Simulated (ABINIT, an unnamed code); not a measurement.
## Quasiparticle gap of PbI2 (P-3m1) in ABINIT

Wanted: ground state, empty states, screening and self-energy for PbI2 (P-3m1).

Method: PBE and many-body steps on it, plane waves, in ABINIT 10.8.3.

## 1. Set-up

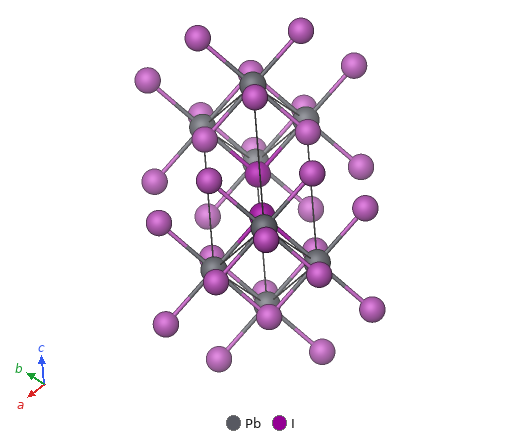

The cell as given, from a free direction (lead dark grey, iodine purple). Some periodic images of atoms are drawn too.

The cell and positions come from the Crystallography Open Database and are kept as given unless a step says otherwise. Spin-orbit coupling is left out unless a step names it.

## 2. Ground state

This step: ABINIT 10.8.3; DFT, PBE, plane waves, norm-conserving pseudopotentials.

The ground-state density comes first.

run.abi reads:

```
acell 3*1.0 Angstrom
rprim 
  4.554999999978 0.000000000005 0.000000000000
  -2.277499999993 3.944745714217 0.000000000000
  0.000000000000 0.000000000000 6.977000000000
ntypat 2
znucl 82 53
natom 3
typat 1 2 2
xred 
  0.000000000000 0.000000000000 0.000000000000
  0.333333333333 0.666666666667 0.265000000000
  0.666666666667 0.333333333333 0.735000000000
pp_dirpath "pseudos"
pseudos "Pb.upf, I.upf"
ecut 31
ngkpt 6 6 4
nshiftk 1
shiftk 0 0 0
kptopt 1
chksymbreak 0
nband 19
occopt 1
tolvrs 1e-10
nstep 60
prtwf 0
optforces 0
optstress 0
indata_prefix "in"
outdata_prefix "out"
tmpdata_prefix "tmp"
```

Run with:

```bash
> OMP_NUM_THREADS=1 mpirun -n 4 abinit run.abi > log
```

Numbers of over 12 decimals in the logs are rounded to 6 here.

Output:

```text
.Version 10.8.3 of ABINIT. v10.8.2 released Aug 2026.

 Symmetries : space group P-3 m 1 (#164); Bravais hP (primitive hexag.)
================================================================================
 Values of the parameters that define the memory need of the present run
     intxc =       0    ionmov =       0      iscf =       7    lmnmax =       6
     lnmax =       6     mgfft =      72  mpssoang =       3    mqgrid =    3305
     natom =       3  nloc_mem =       1    nspden =       1   nspinor =       1
    nsppol =       1      nsym =      12    n1xccc =    2501    ntypat =       2
    occopt =       1   xclevel =       2
-    mband =          19        mffmem =           1         mkmem =           6
       mpw =        7008          nfft =      145800          nkpt =          24
================================================================================
  Rough estimation (10% accuracy) of disk space for files :
================================================================================

--------------------------------------------------------------------------------
------------- Echo of variables that govern the present computation ------------
--------------------------------------------------------------------------------
 -outvars: echo values of preprocessed input variables --------
            acell      1.8897261259E+00  1.8897261259E+00  1.8897261259E+00 Bohr

      chksymbreak           0
             ecut      3.10000000E+01 Hartree
-          fftalg         312

              ixc     -101130
              kpt      0.00000000E+00  0.00000000E+00  0.00000000E+00
                       1.66666667E-01  0.00000000E+00  0.00000000E+00
                       3.33333333E-01  0.00000000E+00  0.00000000E+00
                       5.00000000E-01  0.00000000E+00  0.00000000E+00
                       1.66666667E-01  1.66666667E-01  0.00000000E+00
                       3.33333333E-01  1.66666667E-01  0.00000000E+00
                       3.33333333E-01  3.33333333E-01  0.00000000E+00
                       0.00000000E+00  0.00000000E+00  2.50000000E-01
                       1.66666667E-01  0.00000000E+00  2.50000000E-01
   [... 13 further rows ...]
                       3.33333333E-01  1.66666667E-01  5.00000000E-01
                       3.33333333E-01  3.33333333E-01  5.00000000E-01
         kptrlatt        6    0    0      0    6    0      0    0    4
          kptrlen      5.16462150E+01
P           mkmem           6
            natom           3
            nband          19
            ngfft          45      45      72
             nkpt          24
            nstep          60
             nsym          12
           ntypat           2
              occ      2.000000  2.000000  2.000000  2.000000  2.000000  2.000000
                       2.000000  2.000000  2.000000  2.000000  2.000000  2.000000
                       2.000000  2.000000  0.000000  0.000000  0.000000  0.000000
                       0.000000
        optforces           0
        optstress           0
            prtwf           0
            rprim      4.5550000000E+00  5.0000000000E-12  0.0000000000E+00
[...]
spgroup         164

           tolvrs      1.00000000E-10

             xred      0.0000000000E+00  0.0000000000E+00  0.0000000000E+00
[...]
znucl       82.00000   53.00000

================================================================================

 chkinp: Checking input parameters for consistency.

================================================================================
== DATASET  1 ==================================================================
-   mpi_nproc: 4, omp_nthreads: 1 (-1 if OMP is not activated)

--- !DatasetInfo
iteration_state: {dtset: 1, }
dimensions: {natom: 3, nkpt: 24, mband: 19, nsppol: 1, nspinor: 1, nspden: 1, mpw: 7008, }
cutoff_energies: {ecut:  31.0, pawecutdg:  -1.0, }
electrons: {nelect:   2.80000000E+01, charge:   0.00000000E+00, occopt:   1.00000000E+00, tsmear:   1.00000000E-02, }

 Real(R)+Recip(G) space primitive vectors, cartesian coordinates (Bohr,Bohr^-1):
 R(1)=  8.6077025  0.0000000  0.0000000  G(1)=  0.1161750  0.0670737  0.0000000
 R(2)= -4.3038513  7.4544890  0.0000000  G(2)=  0.0000000  0.1341474  0.0000000
 R(3)=  0.0000000  0.0000000 13.1846192  G(3)=  0.0000000  0.0000000  0.0758460
 Unit cell volume ucvol=  8.4600459E+02 bohr^3
 Angles (23,13,12)=  9.00000000E+01  9.00000000E+01  1.20000000E+02 degrees

 getcut: wavevector=  0.0000  0.0000  0.0000  ngfft=  45  45  72
         ecut(hartree)=     31.000   => boxcut(ratio)=   2.03948

--- Pseudopotential description ------------------------------------------------
- Pb Generated using ONCVPSP code by D. R. Hamann
- 82.00000  14.00000  171031                  znucl, zion, pspdat
12 -101130 2 -1 1678                          pspcod,pspxc,lmax,lloc,mmax
     nproj     2     2     2
  pspatm : epsatm=   44.51699805
         --- l  ekb(1:nproj) -->
[...]
pspatm: atomic psp has been read  and splines computed

- I Generated using ONCVPSP code by D. R. Hamann
- 53.00000   7.00000  171031                  znucl, zion, pspdat
12 -101130 2 -1 1196                          pspcod,pspxc,lmax,lloc,mmax
     nproj     2     2     2
  pspatm : epsatm=   19.17056757
         --- l  ekb(1:nproj) -->
[...]
pspatm: atomic psp has been read  and splines computed

   2.32002773E+03                                ecore*ucvol(ha*bohr**3)
--------------------------------------------------------------------------------

_setup2: Arith. and geom. avg. npw (full set) are    6974.174    6974.166

================================================================================

--- !BeginCycle
iteration_state: {dtset: 1, }
solver: {iscf: 7, nstep: 60, nline: 4, wfoptalg: 0, }
tolerances: {tolvrs: 1.00E-10, }

     iter   Etot(hartree)      deltaE(h)  residm     vres2
 ETOT  1  -95.891809731064    -9.589E+01 2.700E-01 2.838E+02
 ETOT  2  -96.326959030983    -4.351E-01 8.572E-03 2.323E+01
 ETOT  3  -96.328801956605    -1.843E-03 1.603E-03 8.575E-01
 ETOT  4  -96.328839887742    -3.793E-05 1.198E-03 9.713E-02
 ETOT  5  -96.328842514847    -2.627E-06 1.144E-03 2.811E-02
 ETOT  6  -96.328843582080    -1.067E-06 4.146E-04 2.216E-03
 ETOT  7  -96.328843651806    -6.973E-08 3.492E-04 3.387E-04
 ETOT  8  -96.328843665815    -1.401E-08 9.308E-05 1.017E-05
 ETOT  9  -96.328843666157    -3.420E-10 7.106E-05 2.018E-07
 ETOT 10  -96.328843666162    -5.315E-12 2.113E-05 3.141E-09
 ETOT 11  -96.328843666161     1.279E-12 2.466E-05 1.271E-10
 ETOT 12  -96.328843666163    -2.558E-12 7.373E-06 1.214E-11

 At SCF step   12       vres2   =  1.21E-11 < tolvrs=  1.00E-10 =>converged.

--- !ResultsGS
iteration_state: {dtset: 1, }
comment   : Summary of ground state results
lattice_vectors:
- [  8.6077025,   0.0000000,   0.0000000, ]
- [ -4.3038513,   7.4544890,   0.0000000, ]
- [  0.0000000,   0.0000000,  13.1846192, ]
lattice_lengths: [   8.60770,    8.60770,   13.18462, ]
lattice_angles: [ 90.000,  90.000, 120.000, ] # degrees, (23, 13, 12)
lattice_volume:   8.4600459E+02
convergence: {deltae: -2.558E-12, res2:  1.214E-11, residm:  7.373E-06, diffor:  0.000E+00, }
etotal    :  -9.63288437E+01
entropy   :   0.00000000E+00
fermie    :   4.77435820E-02
cartesian_stress_tensor: null
pressure_GPa: null
xred      :
- [  0.0000E+00,   0.0000E+00,   0.0000E+00, Pb]
- [  3.3333E-01,   6.6667E-01,   2.6500E-01,  I]
- [  6.6667E-01,   3.3333E-01,   7.3500E-01,  I]
cartesian_forces: null
force_length_stats: {min: null, max: null, mean: null, }

 Integrated electronic density in atomic spheres:
 ------------------------------------------------
 Atom  Sphere_radius  Integrated_density
[...]
3        2.00000          2.86286214
================================================================================

 ----iterations are completed or convergence reached----

 Mean square residual over all n,k,spin=   47.916E-09; max=  73.726E-07
 reduced coordinates (array xred) for    3 atoms
       0.000000000000      0.000000000000      0.000000000000
       0.333333333333      0.666666666667      0.265000000000
       0.666666666667      0.333333333333      0.735000000000
 rms dE/dt=  0.0000E+00; max dE/dt=  0.0000E+00; dE/dt below (all hartree)
    1       0.000000000000      0.000000000000      0.000000000000
    2       0.000000000000      0.000000000000      0.000000000000
    3       0.000000000000      0.000000000000      0.000000000000

 cartesian coordinates (angstrom) at end:
    1      0.000000     0.000000     0.000000
    2     -2.67e-12     2.629830     1.848905
    3      2.277500     1.314915     5.128095
 length scales=  1.889726125908  1.889726125908  1.889726125908 bohr
              =  1.000000000000  1.000000000000  1.000000000000 angstroms
 prteigrs : about to open file out_EIG
 Fermi (or HOMO) energy (hartree) =   0.04774   Average Vxc (hartree)=  -0.30261
 Eigenvalues (hartree) for nkpt=  24  k points:
 kpt#   1, nband= 19, wtk=  0.00694, kpt=  0.0000  0.0000  0.0000 (reduced coord)
  -0.54378   -0.54378   -0.54329   -0.54300   -0.54300   -0.40160   -0.37406   -0.20577
   0.00512    0.01016    0.01016    0.01342    0.01342    0.02177    0.13826    0.17140
   0.17140    0.28351    0.32387
 prteigrs : prtvol=0 or 1, do not print more k-points.

--- !EnergyTerms
iteration_state     : {dtset: 1, }
comment             : Components of total free energy in Hartree
kinetic             :  4.08791963237351E+01
hartree             :  2.53590847417317E+01
xc                  : -2.79408476911941E+01
Ewald energy        : -5.60272800698136E+01
psp_core            :  2.74233468312854E+00
local_psp           : -7.07477607805263E+01
non_local_psp       : -1.05935708732247E+01
total_energy        : -9.63288436661634E+01
total_energy_eV     : -2.62124137162869E+03
band_energy         : -7.48583576546798E+00

== END DATASET(S) ==============================================================
================================================================================

 -outvars: echo values of variables after computation  --------
           etotal     -9.6328843666E+01
            nband          19
             nkpt          24
          spgroup         164
 [... the other variables as echoed above ...]

 Calculation completed.
```

Run time: 59 s. Hardware: 4 MPI ranks of Arm Neoverse N1, shared host; peak memory 0.41 GiB.

Numbers from this step:

| Item | Value |
| --- | --- |
| total energy | -2621.2414 eV |
| gap | 2.221 eV |
| k of the valence top | 0, 0, 0.5 |
| k of the conduction bottom | 0, 0, 0.5 |
| least direct gap | 2.221 eV |

The gap is direct, at (0.000, 0.000, 0.500).

[end of part 1 of 3]

[Paths, hosts, dates, memory and timing lines, banners, echoed tables and standing remarks are left out of the program output.]

[Logs are printed without paths, hosts, clocks, repeated set-up lines and the standing remarks that a program may print on its own settings, such as how far it seeks lower states.]

[Runs of the session that timed out or met a known fault of the program may be left out.]

[Hosts, paths, dates, database ids (printed as entryN), source tags and the programs' standing remarks are cut or masked in the printed files.]

[G0W0 gaps are taken among the corrected bands and points alone; a level outside them can change the order at an edge.]

[Where the unnamed code stands beside ABINIT at settings called matched, ABINIT's density can come from a denser mesh and the files from another edition; pairs whose starting gaps differed by over 0.03 eV were left out, so agreement reads better than it is.]
